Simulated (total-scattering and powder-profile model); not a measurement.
# NiI₂: G(r) from the crystal structure

NiI₂ (space group R3̄m, No. 166); a = 3.892 Å and c = 19.634 Å. G(r) = 4πr(ρ(r) − ρ₀) was simulated for neutrons from the atoms' positions and thermal motion, cut at Q = 35 Å⁻¹ as a measurement would be.

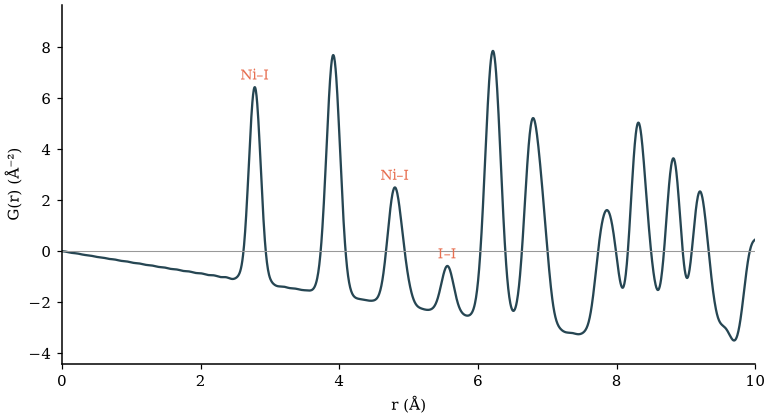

Ni–I pairs make the first peak, at 2.78 Å. In the structure Ni has six I neighbours at 2.78 Å. Next come I–I pairs at 3.89 to 3.97 Å and Ni–Ni pairs at 3.89 Å. Below the first distance there are no pairs, so G(r) falls along −4πρ₀r, here with ρ₀ = 0.035 atoms/Å³.
